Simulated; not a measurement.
# EuZnGe: the cost of one run

Program: an electronic-structure code. Level of theory: DFT PBE+U (U_eff = 6 eV on Eu 4f), scalar-relativistic, plane waves, PAW. These are calculated values, not measurements.

These runs use a low cutoff (300 eV) and a coarse mesh on purpose, to show what cheap settings give: their numbers aren't properties of the material.

## 1. Starting point

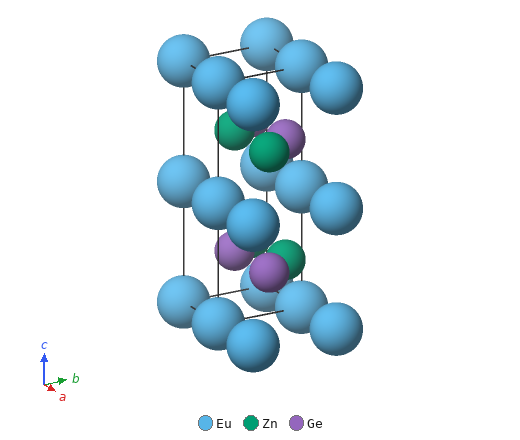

Start, viewed slightly off an axis; europium blue, zinc teal, germanium purple. 2×1×1 cells are drawn. Atoms on the faces are drawn again on the opposite ones.

Structure file:

```cif
data_structure
_symmetry_space_group_name_H-M 'P6_3/mmc'
_symmetry_Int_Tables_number 194
_cell_length_a 4.2801
_cell_length_b 4.2801
_cell_length_c 8.6623
_cell_angle_alpha 90.000
_cell_angle_beta 90.000
_cell_angle_gamma 120.000
_cell_volume 137.43
loop_
_atom_site_label
_atom_site_type_symbol
_atom_site_symmetry_multiplicity
_atom_site_Wyckoff_symbol
_atom_site_fract_x
_atom_site_fract_y
_atom_site_fract_z
_atom_site_occupancy
Eu1 Eu 2 a 0.00000 0.00000 0.50000 1
Zn1 Zn 2 c 0.66667 0.33333 0.75000 1
Ge1 Ge 2 d 0.66667 0.33333 0.25000 1
```

The moments start at Eu 7.00 μB.

## 2. First run, at the start cell

input.yaml

```yaml
crystal:
  lattice:
    - [4.2801082499, 0.0, 0.0]
    - [-2.140054125, 3.7066824754, 0.0]
    - [0.0, 0.0, 8.66232078]
  atoms:
    - { symbol: Eu, position: [0.0, 0.0, 0.5], spin: 7.0 }
    - { symbol: Eu, position: [0.0, 0.0, 0.0], spin: 7.0 }
    - { symbol: Zn, position: [0.66666667, 0.33333333, 0.75] }
    - { symbol: Zn, position: [0.33333333, 0.66666667, 0.25] }
    - { symbol: Ge, position: [0.66666667, 0.33333333, 0.25] }
    - { symbol: Ge, position: [0.33333333, 0.66666667, 0.75] }
basis:
  ecutwfc: 300
  ecutrho_ratio: 4
kpoints:
  mp_grid: { grid: [4, 4, 2] }
hamiltonian:
  xc: pbe
  hubbard: { sites: [{ species: Eu, l: f, u_eff: 6.0 }] }
scf:
  occupations: { method: gaussian, width: 0.05 }
output:
  forces: true
  stress: true
  eigenvalues: true
  populations: true
  hubbard: { sites: [{ species: Eu, l: f }] }
magnetization:
  spin_polarized: true
```

Command:

```
$ dft run input.yaml --threads 2 --pin off --max-ram 5120MiB --backend cpu --events-out ev --progress --plain --runs-dir out
```

**Question.** How long does this run take on 2 threads of AMD EPYC 9R45 (Zen 5), shared host, and how much memory does it need?

About 5.9 s, with a peak of 0.49 GiB.
